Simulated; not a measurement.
**Si: density, localisation and related maps**

```cif
data_structure
_symmetry_space_group_name_H-M 'P 1'
_symmetry_Int_Tables_number 1
_cell_length_a 5.4019
_cell_length_b 5.4019
_cell_length_c 5.4019
_cell_angle_alpha 90.000
_cell_angle_beta 90.000
_cell_angle_gamma 90.000
_cell_volume 157.63
loop_
_atom_site_label
_atom_site_type_symbol
_atom_site_fract_x
_atom_site_fract_y
_atom_site_fract_z
_atom_site_occupancy
Si1 Si 0.25000 0.25000 0.25000 1
Si2 Si 0.75000 0.75000 0.25000 1
Si3 Si 0.75000 0.25000 0.75000 1
Si4 Si 0.25000 0.75000 0.75000 1
Si5 Si 0.00000 0.00000 0.00000 1
Si6 Si 0.50000 0.50000 0.00000 1
Si7 Si 0.50000 0.00000 0.50000 1
Si8 Si 0.00000 0.50000 0.50000 1
```

Space group Fd-3m; a structure from a database of computed crystals, not necessarily the ambient phase.

Computed with DFT LDA, scalar-relativistic, plane waves, PAW.

Core electrons are frozen (PAW), and the valence fields are smoothed inside the atomic spheres.

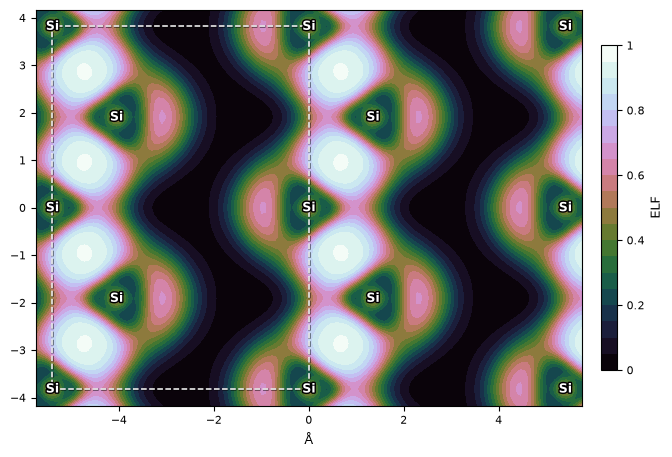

Figure 1. Electron localisation function on the (101) plane of the conventional cell.

Interpret the plot.

The section cuts through Si sites. Si–Si (2.34 Å): the ELF peaks at about 0.95 between the atoms; localised, covalent bonding.

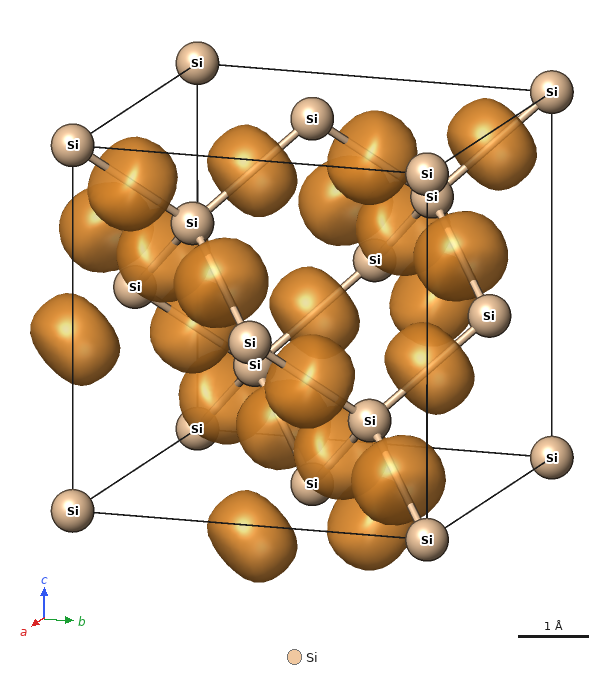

Figure 2. Isosurface of the electron localisation function at 0.8 (orange), seen slightly off an axis. Only the valence region is drawn (cores and ρ < 0.01 e/Å³ removed). Sticks mark near contacts.

What do the ELF domains correspond to?

At this value the surface marks out 16 regions between bonded Si–Si atoms (shared pairs), counted in one cell of 8 atoms. Any copies at cell faces, edges or corners count once.

Metal or insulator at this level of theory?

It is gapped, with a Kohn–Sham gap of 0.49 eV on the k-point mesh, an upper bound to the gap of this method.

Time and hardware: the LDA cell relaxation behind this (2 atoms in its input) needed 4.8 s of wall time on 4 threads of Intel Xeon at 2.1 GHz (Emerald Rapids), with a peak memory of 0.31 GiB. The command was `dft run input.yaml --threads 4 --pin off --max-ram 8192MiB --backend cpu --events-out ev --progress --plain --runs-dir out`. The host was shared with other jobs. The program was a development build.
